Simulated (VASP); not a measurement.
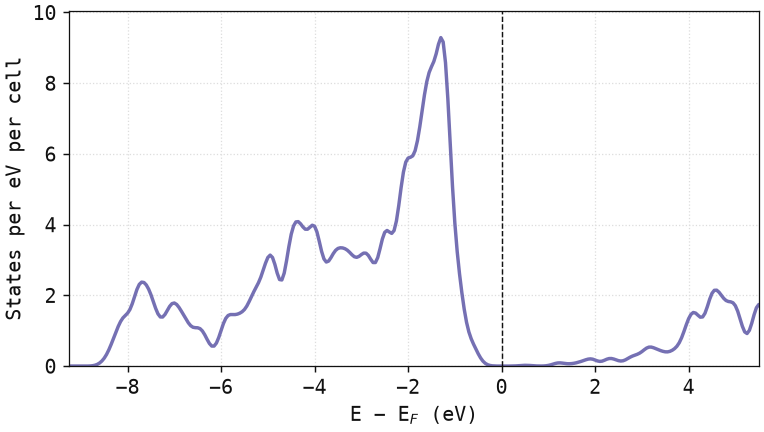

Density of states. Energies are counted from the Fermi level. The curve is built from the levels of the k mesh with Gaussians 0.3 eV wide, which also blur the band edges.

System: SnO₂, space group Pnnm, 6 atoms in the cell, uniaxial (y) strain +1.6%.

```cif
data_structure
_symmetry_space_group_name_H-M 'Pnnm'
_symmetry_Int_Tables_number 58
_cell_length_a 4.7605
_cell_length_b 4.8381
_cell_length_c 3.2002
_cell_angle_alpha 90.000
_cell_angle_beta 90.000
_cell_angle_gamma 90.000
_cell_volume 73.71
loop_
_atom_site_label
_atom_site_type_symbol
_atom_site_symmetry_multiplicity
_atom_site_Wyckoff_symbol
_atom_site_fract_x
_atom_site_fract_y
_atom_site_fract_z
_atom_site_occupancy
Sn1 Sn 2 a 0.00000 0.00000 0.00000 1
O1 O 4 g 0.30441 0.30793 0.00000 1
```

Computed with VASP: DFT, PBE, plane waves, PAW, 6×6×8 k mesh, Fermi-Dirac smearing of 0.02 eV.

> Metal or insulator, going by the density of states?

There is a gap; over the k points computed it is 0.94 eV (direct among those points).

> How wide is the upper valence band?

The upper group of valence states starts about 8.1 eV under the valence-band top (which lies at −0.4 eV on this axis), with a gap beneath it; it holds about 24 electrons a cell.

> Where is the tallest peak of the filled states in the window?

Within the window shown, the tallest peak of the filled states lies 0.9 eV under the valence-band top, at about 9.3 states per eV and cell.

The cell is at 5 GPa in this functional.

Cost: the PBE single point behind this (6 atoms in its input) took 2.2 min of wall time on one MPI rank of Intel Xeon Platinum 8488C. The command was `mpirun -np 1 vasp_std`. The host was shared with other jobs.
